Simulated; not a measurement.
# Li interstitial in Si

A defect calculation: Li interstitial in Si, supercell of 54 sites, in the charges +1, 0.

Program: an electronic-structure code. Level of theory: DFT PBE, scalar-relativistic, plane waves, PAW. These are calculated values, not measurements.

### Step 1. The structure to begin with

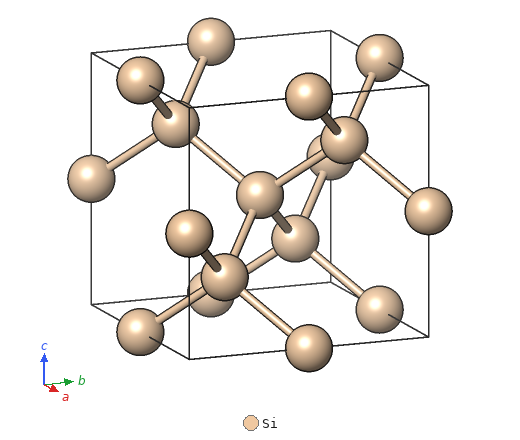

Start, viewed slightly off an axis; silicon light orange. The cell drawn here is the conventional one.

Coordinates:

```cif
data_structure
_symmetry_space_group_name_H-M 'Fd-3m:1'
_symmetry_Int_Tables_number 227
_cell_length_a 5.4437
_cell_length_b 5.4437
_cell_length_c 5.4437
_cell_angle_alpha 90.000
_cell_angle_beta 90.000
_cell_angle_gamma 90.000
_cell_volume 161.32
loop_
_atom_site_label
_atom_site_type_symbol
_atom_site_symmetry_multiplicity
_atom_site_Wyckoff_symbol
_atom_site_fract_x
_atom_site_fract_y
_atom_site_fract_z
_atom_site_occupancy
Si1 Si 8 a 0.25000 0.25000 0.25000 1
```

The structure comes from the Materials Project (structure only).

### Step 2. Probe: one point at the start

Input file input.yaml:

```yaml
crystal:
  lattice:
    - [0.0, 2.72185119, 2.72185119]
    - [2.72185119, 0.0, 2.72185119]
    - [2.72185119, 2.72185119, 0.0]
  atoms:
    - { symbol: Si, position: [0.75, 0.75, 0.75] }
    - { symbol: Si, position: [0.5, 0.5, 0.5] }
basis:
  ecutwfc: 420
kpoints:
  mp_grid: { grid: [6, 6, 6] }
hamiltonian:
  xc: pbe
scf:
  occupations: { method: gaussian, width: 0.1 }
output:
  forces: true
  stress: true
  eigenvalues: true
```

Command:

```console
> dft run input.yaml --threads 8 --pin off --max-ram 20480MiB --backend cpu --events-out ev --progress --plain --runs-dir out
```

The program printed, cut to the lines that bear on the results:

```text
[...]
SCF converged after 6 iterations
Free energy (F): -1271.594045 eV
[...]
E sigma→0 (E₀):  -1271.594045 eV
Fermi energy:    6.515569 eV
[...]
--- Forces (eV/Å), atoms counted from 1 ---
  atom   1  Si    -0.00000000     0.00000000     0.00000000
  atom   2  Si    -0.00000000    -0.00000000     0.00000000
[...]
--- Stress (GPa, compression-positive) ---
        1.405458      -0.000000       0.000000
       -0.000000       1.405458       0.000000
       -0.000000       0.000000       1.405458
  P = ⅓ Tr σ = 1.4055 GPa (14.055 kbar)
--- Band table (eV; the first three rows and the last of 16) ---
  k-point 0: bands = ["-5.7515", "6.1624", "6.1624", "6.1624", "8.7170", "8.7170", "8.7170", "9.4446"]
[...]
```

Wall time 0.16 s (8 threads of Intel Xeon 6975P-C (Granite Rapids), shared host); peak memory 0.34 GiB.

From the probe: pressure 1.4 GPa, largest force 0.00 eV/Å, gap on this mesh 0.72 eV. The gap decides the next run's mesh: 8×8×8 points and a smearing of 0.02 eV.

### Step 3. Full relaxation

input.yaml: that of step 2 with these lines changed.

```diff
@@ -11,3 +11,3 @@
 kpoints:
-  mp_grid: { grid: [6, 6, 6] }
+  mp_grid: { grid: [8, 8, 8] }
 hamiltonian:
@@ -15,3 +15,3 @@
 scf:
-  occupations: { method: gaussian, width: 0.1 }
+  occupations: { method: gaussian, width: 0.02 }
 output:
@@ -20 +20,6 @@
   eigenvalues: true
+relax:
+  adjacent_minimum: "off"
+  f_tol: 0.005
+  max_steps: 80
+  cell: { stress_tol: 0.05 }
```

Command:

```console
> dft run input.yaml --threads 8 --pin off --max-ram 20480MiB --backend cpu --events-out ev --progress --plain --runs-dir out
```

The program printed:

```text
Warning: RAYON_NUM_THREADS=8 ignored (pool sized by the plan → 8); use --threads N
Engine: dft, x86_64-unknown-linux-gnu
Pseudopotentials: kind: paw
Pseudopotential: Si, paw, valence charge 4, recommended cutoff 420 eV (normal), Si.paw
Functional definition: PBE
  parameter kappa = 0.804
  parameter beta = 0.06672455060314922
  exchange = pbe_x(kappa = kappa, mu = beta*pi^2/3)
  correlation = pbe_c(beta = beta)
Crystal: 2 atoms, lattice volume = 40.330 Å³
Basis set: ecut = 420 eV, 749 PW (Γ), exchange–correlation on 54×54×54 points (8 copies of the dense FFT grid, shifted against one another)
Bands: 8, of which v1, the nominal top of the filled ones, is band 4 counted from 1 (3 counted from 0)
Symmetry: 48 space group operations
Space group: Fd-3m (ITA 227), of the structure as read, at distance tolerance 3.4e-5 Å
k-points: 29 of 512
Non-local potential: Si, projectors of the file, l = 0: 2, l = 1: 2, l = 2: 2
PAW form: soft (Blöchl's): semilocal exchange-correlation on the pseudo side does not see the compensation charge
PAW one-centre angular grid: Si, 110 points (default); XC on 64 Gauss nodes
Initial density: superposition of atomic densities (neutral atoms: chi_scale 0, normalization atom), corrected by the library's trained network
Initial wavefunctions: pseudopotential atomic-orbital guess
Functional: x = pbe(κ = 0.804, μ = 0.2195149727645171), c = pbe(β = 0.06672455060314922)
SCF iter   1: F=—  HF=-1271.613621 eV  |F-HF|=—  |Δ(HF+E_count)|=         —  Δρ=1.14e-3  dr2=2.88e-4  ethr=1.77e-3  ⟨swp⟩=6.2  Hψ=2108  notcnv=0
preconditioner: auto → none  [insulator: Δε(μ)=0.625 eV  Ē_g=9.448 eV  σ=0.020 eV  W_gap=1.00  n_scr=8 (ndim 8)  ℏωp=16.5 eV  f_vac=0.000  D(μ)=0.00/eV (n_scr^D=0)  ε∞_Penn≈4.1]
SCF iter   2: F=—  HF=-1271.613992 eV  |F-HF|=—  |Δ(HF+E_count)|=   3.71e-4  Δρ=4.77e-4  dr2=4.71e-5  ethr=3.60e-6  ⟨swp⟩=2.1  Hψ=603  notcnv=0
SCF iter   3: F=—  HF=-1271.614035 eV  |F-HF|=—  |Δ(HF+E_count)|=   4.24e-5  Δρ=9.18e-5  dr2=2.16e-6  ethr=5.89e-7  ⟨swp⟩=2.1  Hψ=349  notcnv=0
SCF iter   4: F=—  HF=-1271.614036 eV  |F-HF|=—  |Δ(HF+E_count)|=   1.30e-6  Δρ=1.99e-5  dr2=1.20e-7  ethr=2.70e-8  ⟨swp⟩=2.0  Hψ=348  notcnv=0
iter 5 did not close the SCF: its close was put off for the readings that it lacked (scf_convergence_deferred on its scf_iter line)
SCF iter   5: F=-1271.614036 eV  HF=-1271.614036 eV  |F-HF|=8.12e-10  |Δ(HF+E_count)|=   2.67e-8  Δρ=2.52e-6  dr2=1.16e-9  ethr=1.50e-9  ⟨swp⟩=2.0  Hψ=348  notcnv=0
SCF iter   6: F=-1271.614036 eV  HF=-1271.614036 eV  |F-HF|=3.87e-12  |Δ(HF+E_count)|=  9.22e-10  Δρ=3.11e-7  dr2=2.47e-11  ethr=1.45e-11  ⟨swp⟩=1.1  Hψ=713  notcnv=0
SCF 1 converged in 6 iterations: F = -1271.614036 eV  dr2 = 2.47e-11
relax step   1: F+E_penalty+E_count = -1271.61403627 eV  Δ(F+E_penalty+E_count) = +0.000e0 eV  max|allowed force component| = 4.626e-18 eV/Å  Δτ_max = 0.0000 Å  P = +1.343 GPa  Ω = 40.330 Å³  (6 SCF iters, dr2 threshold 1.00e-7 eV, accepted)
[... 11 lines left out ...]
relax step   2: F+E_penalty+E_count = -1271.61628412 eV  Δ(F+E_penalty+E_count) = -2.248e-3 eV  max|allowed force component| = 1.342e-16 eV/Å  Δτ_max = 0.0000 Å  P = +0.318 GPa  Ω = 40.778 Å³  energy of the carried Pulay correction = -6.220e-5 eV  (4 SCF iters, dr2 threshold 2.00e-7 eV, accepted)
[... 7 lines left out ...]
relax step   3: F+E_penalty+E_count = -1271.61640766 eV  Δ(F+E_penalty+E_count) = -1.235e-4 eV  max|allowed force component| = 5.320e-17 eV/Å  Δτ_max = 0.0000 Å  P = +0.007 GPa  Ω = 40.919 Å³  energy of the carried Pulay correction = -8.164e-5 eV  (3 SCF iters, dr2 threshold 2.00e-7 eV, accepted)
[... 8 lines left out ...]
relax step   4: F+E_penalty+E_count = -1271.61649663 eV  Δ(F+E_penalty+E_count) = -8.897e-5 eV  max|allowed force component| = 5.551e-17 eV/Å  Δτ_max = 0.0000 Å  P = +0.012 GPa  Ω = 40.919 Å³  stress off target by 1.15e-2 GPa  SCF on the basis re-selected at this cell (its energy is not comparable with the rows above)  (4 SCF iters)
basis re-selected at this cell: Δ(F+E_penalty+E_count) = -8.897e-5 eV, ΔP = +0.004 GPa vs the last step (what re-selecting the basis moved, of the pressure what is left beyond the Pulay correction that the steps carried, after the strain that the cell walked since its last selection, with what the two solves' SCF thresholds leave and, on support functions, any second-order correction that the steps lacked; it is no measure of the basis error at this ecutwfc). This SCF's stress stands 1.15e-2 GPa from its target on what of the cell is left free (relax.cell.stress_tol is 5.00e-2 GPa) and its largest allowed force component is 5.55e-17 eV/Å (relax.f_tol is 5.00e-3 eV/Å): within both
SCF converged after 4 iterations
Free energy (F): -1271.616497 eV
Harris-Foulkes:  -1271.616497 eV  (|F-HF|=9.55e-12)
Internal energy: -1271.616497 eV  (E = F + TS)
E sigma→0 (E₀):  -1271.616497 eV
Fermi energy:    6.329239 eV
--- Per-component energies (eV) ---
  E_band       = 8.031159
  E_kinetic    = 80.156527
  E_local      = -56.161367  (includes V_loc(G=0)·N_el)
  E_nonlocal   = 51.743674
  E_hartree    = 15.187325
  E_xc         = -110.122673
  E_vxc        = -93.154806  (∫ρ·V_xc dr)
  E_paw        = -1025.533991  (= ΣΔE_a)
  E_vpaw       = -4.927528  (= ΣTr[D̂ρ^β])
  E_aug_tail   = 0.000013  (compensation charges beyond the density's cutoff)
  E_ewald      = -226.886004
  E_smearing   = -0.000000  (= −TS)
  E_closure    = 0.000000  (closes the sum)
  Σ components = -1271.616497   (vs F -1271.616497, Δ=0.00e0)
--- Forces (eV/Å), atoms counted from 1 ---
  atom   1  Si    -0.00000000    -0.00000000     0.00000000
  atom   2  Si     0.00000000     0.00000000    -0.00000000
  max |Σ_I F_I| component: 1.85e-17 eV/Å
--- Stress (GPa, compression-positive) ---
        0.011541      -0.000000      -0.000000
       -0.000000       0.011541      -0.000000
       -0.000000      -0.000000       0.011541
  P = ⅓ Tr σ = 0.0115 GPa (0.115 kbar)
--- Band table (eV; the first three rows and the last of 29) ---
  k-point 0: bands = ["-5.8086", "6.0052", "6.0052", "6.0052", "8.5564", "8.5564", "8.5564", "9.1216"]
  k-point 1: bands = ["-5.6083", "4.4126", "5.7223", "5.7223", "8.4404", "8.9720", "8.9720", "10.5251"]
  k-point 2: bands = ["-5.0242", "2.1175", "5.2593", "5.2593", "7.9566", "9.4903", "9.4903", "12.7442"]
  k-point 28: bands = ["-1.5884", "-1.5884", "2.2449", "2.2449", "10.2743", "10.2743", "10.9285", "10.9285"]
--- Relaxed structure (3 steps of the walk, 3 accepted, 1 SCFs on fresh bases) ---
  F+E_penalty+E_count = -1271.61649663 eV   max|allowed force component| = 5.551e-17 eV/Å   (the final SCF, on the basis selected at the relaxed cell)
  cell:  # Å, volume = 40.9189 Å³
    - [-1.304096779669215e-33, 2.735046881343427, 2.735046881343427]
    - [2.735046881343427, -1.0063359764968789e-33, 2.735046881343427]
    - [2.735046881343427, 2.735046881343427, -3.646375611040907e-34]
  atoms:
    - { symbol: Si, position: [0.7499999999999999, 0.7499999999999999, 0.7499999999999999] }
    - { symbol: Si, position: [0.5, 0.5, 0.5] }
```

Run time: 0.51 s. Hardware: 8 threads of Intel Xeon 6975P-C (Granite Rapids), shared host; peak memory 0.37 GiB.

Relaxation path:

| step | energy from step 1 (eV/cell) | largest force component (eV/Å) | pressure (GPa) | volume (Å³) |
| --- | --- | --- | --- | --- |
| 1 | 0.0000 | 0.0000 | 1.34 | 40.33 |
| 2 | -0.0022 | 0.0000 | 0.32 | 40.78 |
| 3 | -0.0024 | 0.0000 | 0.01 | 40.92 |
| 4 | -0.0025 | 0.0000 | 0.01 | 40.92 |

Step 1 is the start. Step 4 repeats the geometry before it on a plane-wave basis chosen anew for that cell, so its energy need not be comparable with the rows above.

Lengths and angles in the start's conventional setting:

|  | before | after | change |
| --- | --- | --- | --- |
| a (Å) | 5.444 | 5.470 | +0.5 % |
| b (Å) | 5.444 | 5.470 | +0.5 % |
| c (Å) | 5.444 | 5.470 | +0.5 % |
| volume (Å³/atom) | 20.16 | 20.46 | +1.5 % |
| shortest distance (Å) | 2.357 | 2.369 | +0.5 % |
| space group (0.01 Å) | Fd-3m | Fd-3m | same |

Forces and stress were held to the start's 48 operations: a distortion of lower symmetry was not tested.

### Step 4. Changing settings: lower_state_search full

Input file input.yaml:

```yaml
crystal:
  lattice:
    - [0.0, 2.7350468813, 2.7350468813]
    - [2.7350468813, 0.0, 2.7350468813]
    - [2.7350468813, 2.7350468813, 0.0]
  atoms:
    - { symbol: Si, position: [0.75, 0.75, 0.75] }
    - { symbol: Si, position: [0.5, 0.5, 0.5] }
basis:
  ecutwfc: 420
kpoints:
  mp_grid: { grid: [8, 8, 8] }
hamiltonian:
  xc: pbe
scf:
  occupations: { method: gaussian, width: 0.02 }
  lower_state_search: full
output:
  forces: true
  eigenvalues: true
  stress: true
```

Command:

```console
> dft run input.yaml --threads 8 --pin off --max-ram 20480MiB --backend cpu --events-out ev --progress --plain --runs-dir out
```

The program printed, cut to the lines that bear on the results:

```text
Warning: RAYON_NUM_THREADS=8 ignored (pool sized by the plan → 8); use --threads N
the run goes by scf.lower_state_search full: where its kind and settings allow, a search for a lower-energy state can add stability tests and further SCF calculations, which can take many times as long as the SCF (see the manual's entry of the key); standard usually adds fewer, off none
[...]
[... 1 set-up line as earlier in the session ...]
[...]
--- Forces (eV/Å), atoms counted from 1 ---
  atom   1  Si     0.00000000    -0.00000000    -0.00000000
  atom   2  Si     0.00000000     0.00000000    -0.00000000
[...]
--- Stress (GPa, compression-positive) ---
        0.011548       0.000000       0.000000
       -0.000000       0.011548       0.000000
       -0.000000       0.000000       0.011548
  P = ⅓ Tr σ = 0.0115 GPa (0.115 kbar)
--- Band table (eV; the first three rows and the last of 29) ---
  k-point 0: bands = ["-5.8086", "6.0052", "6.0052", "6.0052", "8.5564", "8.5564", "8.5564", "9.1216"]
[...]
```

Wall time 1.8 s (8 threads of Intel Xeon 6975P-C (Granite Rapids), shared host); peak memory 0.56 GiB.

```csv
run,ending,energy change,pressure (GPa),gap (eV),force (eV/Å),cycles,time
step 3,converged,0,0.0,0.65,0.00,-,0.51 s
variant,converged,0.0 meV/atom,0.0,0.65,0.00,6,1.8 s
```

The changed input (search for lower states) leaves the energy the same to the digits printed.

### Step 5. Band edges over the zone of the host

Input file input.yaml:

```yaml
crystal:
  lattice:
    - [0.0, 2.7350468813, 2.7350468813]
    - [2.7350468813, 0.0, 2.7350468813]
    - [2.7350468813, 2.7350468813, 0.0]
  atoms:
    - { symbol: Si, position: [0.75, 0.75, 0.75] }
    - { symbol: Si, position: [0.5, 0.5, 0.5] }
basis:
  ecutwfc: 420
  xc_grid: 2
kpoints:
  mp_grid: { grid: [8, 8, 8] }
  band_path: { path: [VBM, CBM], npoints: 2 }
hamiltonian:
  xc: pbe
scf:
  occupations: { method: gaussian, width: 0.01 }
output:
  forces: true
  stress: true
  eigenvalues: true
```

Command:

```console
> dft run input.yaml --threads 8 --pin off --max-ram 20480MiB --backend cpu --events-out ev --progress --plain --runs-dir out
```

The program printed, cut to the lines that bear on the results:

```text
[...]
SCF converged after 6 iterations
Free energy (F): -1271.616497 eV
[...]
E sigma→0 (E₀):  -1271.616497 eV
Fermi energy:    6.329399 eV
[...]
--- Forces (eV/Å), atoms counted from 1 ---
  atom   1  Si    -0.00000000     0.00000000     0.00000000
  atom   2  Si    -0.00000000     0.00000000    -0.00000000
[...]
--- Stress (GPa, compression-positive) ---
        0.011548      -0.000000       0.000000
       -0.000000       0.011548      -0.000000
        0.000000       0.000000       0.011548
  P = ⅓ Tr σ = 0.0115 GPa (0.115 kbar)
--- Band table (eV; the first three rows and the last of 29) ---
  k-point 0: bands = ["-5.8086", "6.0052", "6.0052", "6.0052", "8.5564", "8.5564", "8.5564", "9.1216"]
[...]
```

It took 0.63 s on 8 threads of Intel Xeon 6975P-C (Granite Rapids), shared host; peak memory 0.35 GiB.

bands.tsv puts the valence top at k = (0.000, 0.000, 0.000) and the conduction bottom at (0.000, 0.419, 0.419) (fractions of the reciprocal vectors), 0.608 eV apart.

(Continued in part 2 of 3.)
